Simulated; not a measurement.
**SiNH₄ (doublet): wB97M-V, B2PLYP, RPA-PBE over a scan of the distance N1–H4 along a hydrogen transfer, cc-pVDZ**

How well do these functionals follow the top wave-function level for SiNH₄ (doublet) over a scan of the distance N1–H4 along a hydrogen transfer?

Program: an electronic-structure code, Gaussian basis. Level of theory: cc-pVDZ, all electrons in the functionals, frozen cores in the correlation of double hybrids and RPA. These are calculated values, not measurements.

The runs, in order: wB97M-V, B2PLYP, RPA-PBE, at 0.942 Å; 1.012 Å; 1.058 Å; 1.104 Å; 1.149 Å; 1.195 Å; 1.241 Å; 1.286 Å; 1.332 Å.

11 further runs of the same task are left out: 10 that didn't finish, 1 set aside as unsound or not needed.

### 1 What is computed

The geometry derives from fragments relaxed apart (PBE0/def2-TZVP) and kept rigid, so it is no stationary point. A hydrogen atom is moved between rigid fragments.

6 atoms, charge 0, spin multiplicity 2.

Atoms are counted from 1 here; the program's logs count them from 0.

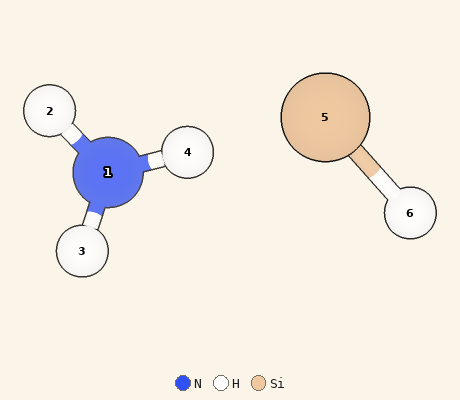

The structure; nitrogen blue, hydrogen white, silicon light orange; atoms are numbered from 1 in the order of the file.

No dispersion term is added; wB97M-V holds VV10 nonlocal correlation.

The geometry shown and the zero of energy belong to the point 1.012 Å. The yardstick, UCCSDT(Q), and other wave-function levels (R restricted, U unrestricted, valence and pair active spaces) come from earlier runs.

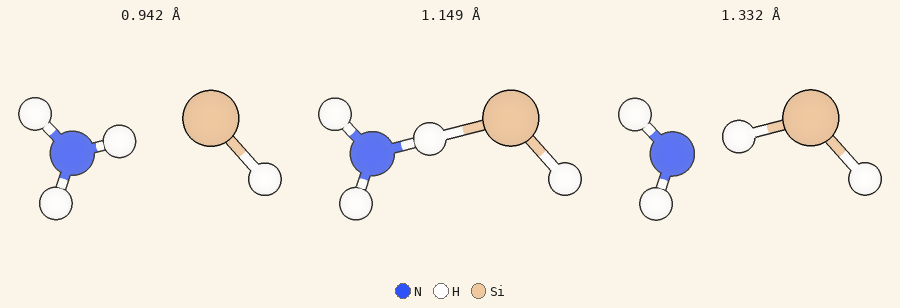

Three points of the scan; sticks are drawn by distance.

### 2 wB97M-V, 0.942 Å

in.yaml

```yaml
crystal:
  periodic: [false, false, false]
  atoms:
    - {symbol: N, position_ang: [-1.764740, 0.019973, -0.019236]}
    - {symbol: H, position_ang: [-2.062020, 0.987807, -0.019236]}
    - {symbol: H, position_ang: [-2.062019, -0.382326, 0.861023]}
    - {symbol: H, position_ang: [-0.822740, 0.019973, -0.019236]}
    - {symbol: Si, position_ang: [1.007260, 0.019973, -0.019236]}
    - {symbol: H, position_ang: [1.403694, -1.459540, -0.019236]}
basis:
  gaussian: {orbitals: cc-pVDZ}
magnetization: {spin_polarized: true, initial_magnetization: 1}
hamiltonian: {xc: {name: wB97M-V}}
output: {forces: true, orbitals: {seedname: orbitals}}
```

Launch:

```console
$ dft run in.yaml --threads 1 --pin off --events-out ev --progress --plain --max-ram 2393MiB
```

The log of the run:

```text
Functional definition: wB97M-V
  name "wB97M-V"
  cite "Mardirossian & Head-Gordon, J. Chem. Phys. 144, 214110 (2016) doi:10.1063/1.4952647"
  cite "Becke, J. Chem. Phys. 107, 8554 (1997) doi:10.1063/1.475007"
  cite "Vydrov & Van Voorhis, J. Chem. Phys. 133, 244103 (2010) doi:10.1063/1.3521275"
  # Of w^i u^j: cxij and so on, Table III.
  parameter omega = 0.3/bohr
  parameter cx = 0.15
  parameter cx01 = 1.007
  parameter cx10 = 0.259
  parameter css00 = 0.443
  parameter css04 = -1.437
  parameter css10 = -4.535
  parameter css20 = -3.390
  parameter css43 = 4.278
  parameter cos00 = 1.000
  parameter cos10 = 1.358
  parameter cos20 = 2.924
  parameter cos21 = -8.812
  parameter cos60 = -1.390
  parameter cos61 = 9.142
  parameter b = 6.0
  parameter c = 0.01
  gx(w, u) = 1 - cx + cx01*u + cx10*w
  gss(w, u) = css00 + css04*u^4 + css10*w + css20*w^2 + css43*w^4*u^3
  gos(w, u) = cos00 + cos10*w + (cos20 + cos21*u)*w^2 + (cos60 + cos61*u)*w^6
  exchange = spin_sum(e_x_unif_sr(omega)*gx(b97_w, b97_u_x)) + cx*exact_x_sr(omega) + exact_x_lr(omega)
  correlation = spin_sum(e_c_pw_mod_same_spin*gss(b97_w, b97_u_same))
      + integral(e_c_pw_mod_opposite_spin*gos(b97_w_opposite, b97_u_opposite)) + vv10(b, c)
492 factors; integrals over basis functions are off by at most 1.3e-3 eV
173 factors; integrals over basis functions are off by at most 1.2e-5 eV
mean field evaluation 1: about -9423.0899 eV, gradient 3.1e1 eV
mean field evaluation 2: about -9423.2373 eV, gradient 3.0e1 eV
mean field evaluation 4: about -9427.1304 eV, gradient 3.5e-1 eV
mean field evaluation 8: about -9427.2001 eV, gradient 6.3e-2 eV
mean field evaluation 16: about -9427.5179 eV, gradient 2.3e0 eV
mean field -9427.57121843 eV, -346.4568520400 hartree, gradient 1.2e-5 eV, S^2 0.751614; 2 other end points of the search recorded, 0 dependent functions left out
the calculation of the forces begins
reference -9427.57125244 eV, -346.4568532898 hartree; 13, 12 occupied and 39, 40 virtual orbitals, 492 factors
Total energy: -9427.57125244 eV, -346.4568532898 hartree
Atom 0 at    -1.764740     0.019973    -0.019236 Å, force    -5.018199    -0.626560    -0.383142 eV/Å
Atom 1 at    -2.062020     0.987807    -0.019236 Å, force     0.109646     0.369010     0.051158 eV/Å
Atom 2 at    -2.062019    -0.382326     0.861023 Å, force    -0.072624    -0.093857     0.340822 eV/Å
Atom 3 at    -0.822740     0.019973    -0.019236 Å, force     3.526241     0.199962    -0.042860 eV/Å
Atom 4 at     1.007260     0.019973    -0.019236 Å, force     1.674913     0.316864     0.037388 eV/Å
Atom 5 at     1.403694    -1.459540    -0.019236 Å, force    -0.219976    -0.165419    -0.003367 eV/Å
Dipole moment:    -0.104163     0.133646     0.257283 e Å
```

Run time: 13 s. Hardware: 1 thread of Arm Neoverse V1, shared host.

From the report: ⟨S²⟩ of the determinant 0.752 (pure doublet: 0.75).

### 3 wB97M-V, 1.012 Å

in.yaml

```yaml
crystal:
  periodic: [false, false, false]
  atoms:
    - {symbol: N, position_ang: [-1.766280, 0.019973, -0.019236]}
    - {symbol: H, position_ang: [-2.063560, 0.987807, -0.019236]}
    - {symbol: H, position_ang: [-2.063559, -0.382326, 0.861023]}
    - {symbol: H, position_ang: [-0.753819, 0.019973, -0.019236]}
    - {symbol: Si, position_ang: [1.005720, 0.019973, -0.019236]}
    - {symbol: H, position_ang: [1.402155, -1.459540, -0.019236]}
basis:
  gaussian: {orbitals: cc-pVDZ}
magnetization: {spin_polarized: true, initial_magnetization: 1}
hamiltonian: {xc: {name: wB97M-V}}
output: {forces: true, orbitals: {seedname: orbitals}}
```

Launched as before.

The log of the run:

```text
Functional definition: wB97M-V
  name "wB97M-V"
  cite "Mardirossian & Head-Gordon, J. Chem. Phys. 144, 214110 (2016) doi:10.1063/1.4952647"
  cite "Becke, J. Chem. Phys. 107, 8554 (1997) doi:10.1063/1.475007"
  cite "Vydrov & Van Voorhis, J. Chem. Phys. 133, 244103 (2010) doi:10.1063/1.3521275"
  # Of w^i u^j: cxij and so on, Table III.
  parameter omega = 0.3/bohr
  parameter cx = 0.15
  parameter cx01 = 1.007
  parameter cx10 = 0.259
  parameter css00 = 0.443
  parameter css04 = -1.437
  parameter css10 = -4.535
  parameter css20 = -3.390
  parameter css43 = 4.278
  parameter cos00 = 1.000
  parameter cos10 = 1.358
  parameter cos20 = 2.924
  parameter cos21 = -8.812
  parameter cos60 = -1.390
  parameter cos61 = 9.142
  parameter b = 6.0
  parameter c = 0.01
  gx(w, u) = 1 - cx + cx01*u + cx10*w
  gss(w, u) = css00 + css04*u^4 + css10*w + css20*w^2 + css43*w^4*u^3
  gos(w, u) = cos00 + cos10*w + (cos20 + cos21*u)*w^2 + (cos60 + cos61*u)*w^6
  exchange = spin_sum(e_x_unif_sr(omega)*gx(b97_w, b97_u_x)) + cx*exact_x_sr(omega) + exact_x_lr(omega)
  correlation = spin_sum(e_c_pw_mod_same_spin*gss(b97_w, b97_u_same))
      + integral(e_c_pw_mod_opposite_spin*gos(b97_w_opposite, b97_u_opposite)) + vv10(b, c)
492 factors; integrals over basis functions are off by at most 1.3e-3 eV
173 factors; integrals over basis functions are off by at most 1.2e-5 eV
mean field evaluation 1: about -9423.1629 eV, gradient 3.1e1 eV
mean field evaluation 2: about -9422.7059 eV, gradient 3.2e1 eV
mean field evaluation 4: about -9427.2183 eV, gradient 3.9e-1 eV
mean field evaluation 8: about -9427.2864 eV, gradient 6.9e-2 eV
mean field evaluation 16: about -9427.2866 eV, gradient 5.4e-3 eV
mean field evaluation 32: about -9427.6262 eV, gradient 7.2e-1 eV
mean field -9427.66167313 eV, -346.4601761888 hartree, gradient 9.1e-6 eV, S^2 0.751769; 2 other end points of the search recorded, 0 dependent functions left out
the calculation of the forces begins
reference -9427.66170712 eV, -346.4601774381 hartree; 13, 12 occupied and 39, 40 virtual orbitals, 492 factors
Total energy: -9427.66170712 eV, -346.4601774381 hartree
Atom 0 at    -1.766280     0.019973    -0.019236 Å, force    -1.299458    -0.786123    -0.549384 eV/Å
Atom 1 at    -2.063560     0.987807    -0.019236 Å, force     0.219820     0.438113     0.073775 eV/Å
Atom 2 at    -2.063559    -0.382326     0.861023 Å, force     0.012625    -0.102877     0.400296 eV/Å
Atom 3 at    -0.753819     0.019973    -0.019236 Å, force    -0.661431     0.297241     0.032379 eV/Å
Atom 4 at     1.005720     0.019973    -0.019236 Å, force     1.969637     0.311744     0.042311 eV/Å
Atom 5 at     1.402155    -1.459540    -0.019236 Å, force    -0.241192    -0.158098     0.000623 eV/Å
Dipole moment:    -0.132519     0.134878     0.257537 e Å
```

Run time: 14 s. Hardware: 1 thread of Arm Neoverse V1, shared host.

From the report: ⟨S²⟩ of the determinant 0.752 (pure doublet: 0.75).

### 4 wB97M-V, 1.058 Å

in.yaml

```yaml
crystal:
  periodic: [false, false, false]
  atoms:
    - {symbol: N, position_ang: [-1.767275, 0.019973, -0.019236]}
    - {symbol: H, position_ang: [-2.064555, 0.987807, -0.019236]}
    - {symbol: H, position_ang: [-2.064554, -0.382326, 0.861023]}
    - {symbol: H, position_ang: [-0.709275, 0.019973, -0.019236]}
    - {symbol: Si, position_ang: [1.004725, 0.019973, -0.019236]}
    - {symbol: H, position_ang: [1.401159, -1.459540, -0.019236]}
basis:
  gaussian: {orbitals: cc-pVDZ}
magnetization: {spin_polarized: true, initial_magnetization: 1}
hamiltonian: {xc: {name: wB97M-V}}
output: {orbitals: {seedname: orbitals}}
```

Launched as before.

The log of the run (excerpt; [...] marks lines left out):

```text
Functional definition: wB97M-V
  name "wB97M-V"
  cite "Mardirossian & Head-Gordon, J. Chem. Phys. 144, 214110 (2016) doi:10.1063/1.4952647"
  cite "Becke, J. Chem. Phys. 107, 8554 (1997) doi:10.1063/1.475007"
  cite "Vydrov & Van Voorhis, J. Chem. Phys. 133, 244103 (2010) doi:10.1063/1.3521275"
  # Of w^i u^j: cxij and so on, Table III.
[...]
  gx(w, u) = 1 - cx + cx01*u + cx10*w
[...]
492 factors; integrals over basis functions are off by at most 1.3e-3 eV
173 factors; integrals over basis functions are off by at most 1.2e-5 eV
[...]
mean field -9427.58639780 eV, -346.4574098715 hartree, gradient 1.8e-5 eV, S^2 0.751969; 2 other end points of the search recorded, 0 dependent functions left out
reference -9427.58643178 eV, -346.4574111204 hartree; 13, 12 occupied and 39, 40 virtual orbitals, 492 factors
Total energy: -9427.58643178 eV, -346.4574111204 hartree
```

Run time: 12 s. Hardware: 1 thread of Arm Neoverse V1, shared host.

From the report: ⟨S²⟩ of the determinant 0.752 (pure doublet: 0.75).

From 1.012 Å: +7.3 kJ/mol.

### 5 wB97M-V, 1.104 Å

in.yaml

```yaml
crystal:
  periodic: [false, false, false]
  atoms:
    - {symbol: N, position_ang: [-1.768280, 0.019973, -0.019236]}
    - {symbol: H, position_ang: [-2.065560, 0.987807, -0.019236]}
    - {symbol: H, position_ang: [-2.065559, -0.382326, 0.861023]}
    - {symbol: H, position_ang: [-0.664280, 0.019973, -0.019236]}
    - {symbol: Si, position_ang: [1.003720, 0.019973, -0.019236]}
    - {symbol: H, position_ang: [1.400154, -1.459540, -0.019236]}
basis:
  gaussian: {orbitals: cc-pVDZ}
magnetization: {spin_polarized: true, initial_magnetization: 1}
hamiltonian: {xc: {name: wB97M-V}}
output: {orbitals: {seedname: orbitals}}
```

Launched as before.

The log of the run (excerpt; [...] marks lines left out):

```text
Functional definition: wB97M-V
  name "wB97M-V"
  cite "Mardirossian & Head-Gordon, J. Chem. Phys. 144, 214110 (2016) doi:10.1063/1.4952647"
  cite "Becke, J. Chem. Phys. 107, 8554 (1997) doi:10.1063/1.475007"
  cite "Vydrov & Van Voorhis, J. Chem. Phys. 133, 244103 (2010) doi:10.1063/1.3521275"
  # Of w^i u^j: cxij and so on, Table III.
[...]
  gx(w, u) = 1 - cx + cx01*u + cx10*w
[...]
492 factors; integrals over basis functions are off by at most 1.3e-3 eV
173 factors; integrals over basis functions are off by at most 1.2e-5 eV
[...]
mean field -9427.43372162 eV, -346.4517991254 hartree, gradient 9.4e-6 eV, S^2 0.752350; 2 other end points of the search recorded, 0 dependent functions left out
reference -9427.43375559 eV, -346.4518003739 hartree; 13, 12 occupied and 39, 40 virtual orbitals, 492 factors
Total energy: -9427.43375559 eV, -346.4518003739 hartree
```

It took 14 s on 1 thread of Arm Neoverse V1, shared host.

From the report: ⟨S²⟩ of the determinant 0.752 (pure doublet: 0.75).

From 1.012 Å: +22.0 kJ/mol.

### 6 wB97M-V, 1.149 Å

in.yaml

```yaml
crystal:
  periodic: [false, false, false]
  atoms:
    - {symbol: N, position_ang: [-1.769264, 0.019973, -0.019236]}
    - {symbol: H, position_ang: [-2.066543, 0.987807, -0.019236]}
    - {symbol: H, position_ang: [-2.066543, -0.382326, 0.861023]}
    - {symbol: H, position_ang: [-0.620264, 0.019973, -0.019236]}
    - {symbol: Si, position_ang: [1.002736, 0.019973, -0.019236]}
    - {symbol: H, position_ang: [1.399171, -1.459540, -0.019236]}
basis:
  gaussian: {orbitals: cc-pVDZ}
magnetization: {spin_polarized: true, initial_magnetization: 1}
hamiltonian: {xc: {name: wB97M-V}}
output: {forces: true, orbitals: {seedname: orbitals}}
```

The command is unchanged.

The log of the run:

```text
Functional definition: wB97M-V
  name "wB97M-V"
  cite "Mardirossian & Head-Gordon, J. Chem. Phys. 144, 214110 (2016) doi:10.1063/1.4952647"
  cite "Becke, J. Chem. Phys. 107, 8554 (1997) doi:10.1063/1.475007"
  cite "Vydrov & Van Voorhis, J. Chem. Phys. 133, 244103 (2010) doi:10.1063/1.3521275"
  # Of w^i u^j: cxij and so on, Table III.
  parameter omega = 0.3/bohr
  parameter cx = 0.15
  parameter cx01 = 1.007
  parameter cx10 = 0.259
  parameter css00 = 0.443
  parameter css04 = -1.437
  parameter css10 = -4.535
  parameter css20 = -3.390
  parameter css43 = 4.278
  parameter cos00 = 1.000
  parameter cos10 = 1.358
  parameter cos20 = 2.924
  parameter cos21 = -8.812
  parameter cos60 = -1.390
  parameter cos61 = 9.142
  parameter b = 6.0
  parameter c = 0.01
  gx(w, u) = 1 - cx + cx01*u + cx10*w
  gss(w, u) = css00 + css04*u^4 + css10*w + css20*w^2 + css43*w^4*u^3
  gos(w, u) = cos00 + cos10*w + (cos20 + cos21*u)*w^2 + (cos60 + cos61*u)*w^6
  exchange = spin_sum(e_x_unif_sr(omega)*gx(b97_w, b97_u_x)) + cx*exact_x_sr(omega) + exact_x_lr(omega)
  correlation = spin_sum(e_c_pw_mod_same_spin*gss(b97_w, b97_u_same))
      + integral(e_c_pw_mod_opposite_spin*gos(b97_w_opposite, b97_u_opposite)) + vv10(b, c)
493 factors; integrals over basis functions are off by at most 1.3e-3 eV
173 factors; integrals over basis functions are off by at most 1.2e-5 eV
mean field evaluation 1: about -9422.4439 eV, gradient 3.1e1 eV
mean field evaluation 2: about -9418.7896 eV, gradient 4.1e1 eV
mean field evaluation 4: about -9426.8617 eV, gradient 7.0e-1 eV
mean field evaluation 8: about -9426.9406 eV, gradient 1.7e-1 eV
mean field evaluation 16: about -9426.9384 eV, gradient 4.6e-2 eV
mean field evaluation 32: about -9427.1394 eV, gradient 6.2e-1 eV
mean field -9427.22741687 eV, -346.4442175657 hartree, gradient 1.1e-6 eV, S^2 0.753099; 4 other end points of the search recorded, 0 dependent functions left out
the calculation of the forces begins
reference -9427.22745083 eV, -346.4442188139 hartree; 13, 12 occupied and 39, 40 virtual orbitals, 493 factors
Total energy: -9427.22745083 eV, -346.4442188139 hartree
Atom 0 at    -1.769264     0.019973    -0.019236 Å, force     2.051333    -1.095766    -0.831286 eV/Å
Atom 1 at    -2.066543     0.987807    -0.019236 Å, force     0.417595     0.585162     0.127008 eV/Å
Atom 2 at    -2.066543    -0.382326     0.861023 Å, force     0.150752    -0.119207     0.526653 eV/Å
Atom 3 at    -0.620264     0.019973    -0.019236 Å, force    -5.108429     0.519987     0.104521 eV/Å
Atom 4 at     1.002736     0.019973    -0.019236 Å, force     2.740569     0.229121     0.062300 eV/Å
Atom 5 at     1.399171    -1.459540    -0.019236 Å, force    -0.251821    -0.119296     0.010804 eV/Å
Dipole moment:    -0.186906     0.142825     0.257762 e Å
```

It took 21 s on 1 thread of Arm Neoverse V1, shared host.

From the report: ⟨S²⟩ of the determinant 0.753 (pure doublet: 0.75).

From 1.012 Å: +41.9 kJ/mol.

### 7 wB97M-V, 1.195 Å

in.yaml

```yaml
crystal:
  periodic: [false, false, false]
  atoms:
    - {symbol: N, position_ang: [-1.770269, 0.019973, -0.019236]}
    - {symbol: H, position_ang: [-2.067549, 0.987807, -0.019236]}
    - {symbol: H, position_ang: [-2.067548, -0.382326, 0.861023]}
    - {symbol: H, position_ang: [-0.575269, 0.019973, -0.019236]}
    - {symbol: Si, position_ang: [1.001731, 0.019973, -0.019236]}
    - {symbol: H, position_ang: [1.398166, -1.459540, -0.019236]}
basis:
  gaussian: {orbitals: cc-pVDZ}
magnetization: {spin_polarized: true, initial_magnetization: 1}
hamiltonian: {xc: {name: wB97M-V}}
output: {forces: true, orbitals: {seedname: orbitals}}
```

Launched as before.

The log of the run:

```text
Functional definition: wB97M-V
  name "wB97M-V"
  cite "Mardirossian & Head-Gordon, J. Chem. Phys. 144, 214110 (2016) doi:10.1063/1.4952647"
  cite "Becke, J. Chem. Phys. 107, 8554 (1997) doi:10.1063/1.475007"
  cite "Vydrov & Van Voorhis, J. Chem. Phys. 133, 244103 (2010) doi:10.1063/1.3521275"
  # Of w^i u^j: cxij and so on, Table III.
  parameter omega = 0.3/bohr
  parameter cx = 0.15
  parameter cx01 = 1.007
  parameter cx10 = 0.259
  parameter css00 = 0.443
  parameter css04 = -1.437
  parameter css10 = -4.535
  parameter css20 = -3.390
  parameter css43 = 4.278
  parameter cos00 = 1.000
  parameter cos10 = 1.358
  parameter cos20 = 2.924
  parameter cos21 = -8.812
  parameter cos60 = -1.390
  parameter cos61 = 9.142
  parameter b = 6.0
  parameter c = 0.01
  gx(w, u) = 1 - cx + cx01*u + cx10*w
  gss(w, u) = css00 + css04*u^4 + css10*w + css20*w^2 + css43*w^4*u^3
  gos(w, u) = cos00 + cos10*w + (cos20 + cos21*u)*w^2 + (cos60 + cos61*u)*w^6
  exchange = spin_sum(e_x_unif_sr(omega)*gx(b97_w, b97_u_x)) + cx*exact_x_sr(omega) + exact_x_lr(omega)
  correlation = spin_sum(e_c_pw_mod_same_spin*gss(b97_w, b97_u_same))
      + integral(e_c_pw_mod_opposite_spin*gos(b97_w_opposite, b97_u_opposite)) + vv10(b, c)
493 factors; integrals over basis functions are off by at most 1.3e-3 eV
173 factors; integrals over basis functions are off by at most 1.2e-5 eV
mean field evaluation 1: about -9422.0349 eV, gradient 3.2e1 eV
mean field evaluation 2: about -9415.4054 eV, gradient 4.7e1 eV
mean field evaluation 4: about -9426.6612 eV, gradient 9.0e-1 eV
mean field evaluation 8: about -9426.7577 eV, gradient 1.4e-1 eV
mean field evaluation 16: about -9426.7527 eV, gradient 6.7e-2 eV
mean field evaluation 32: about -9426.9716 eV, gradient 6.3e-7 eV
mean field -9426.97156245 eV, -346.4348150894 hartree, gradient 7.9e-7 eV, S^2 0.754757; 4 other end points of the search recorded, 0 dependent functions left out
the calculation of the forces begins
reference -9426.97159641 eV, -346.4348163374 hartree; 13, 12 occupied and 39, 40 virtual orbitals, 493 factors
Total energy: -9426.97159641 eV, -346.4348163374 hartree
Atom 0 at    -1.770269     0.019973    -0.019236 Å, force     2.479125    -1.198745    -0.898561 eV/Å
Atom 1 at    -2.067549     0.987807    -0.019236 Å, force     0.472690     0.637744     0.149879 eV/Å
Atom 2 at    -2.067548    -0.382326     0.861023 Å, force     0.177470    -0.122981     0.571253 eV/Å
Atom 3 at    -0.575269     0.019973    -0.019236 Å, force    -5.980405     0.607373     0.080871 eV/Å
Atom 4 at     1.001731     0.019973    -0.019236 Å, force     3.094654     0.174338     0.080676 eV/Å
Atom 5 at     1.398166    -1.459540    -0.019236 Å, force    -0.243533    -0.097729     0.015883 eV/Å
Dipole moment:    -0.202519     0.147331     0.256380 e Å
```

Run time: 22 s. Hardware: 1 thread of Arm Neoverse V1, shared host.

From the report: ⟨S²⟩ of the determinant 0.755 (pure doublet: 0.75).

From 1.012 Å: +66.6 kJ/mol.

(Continued in part 2 of 3.)
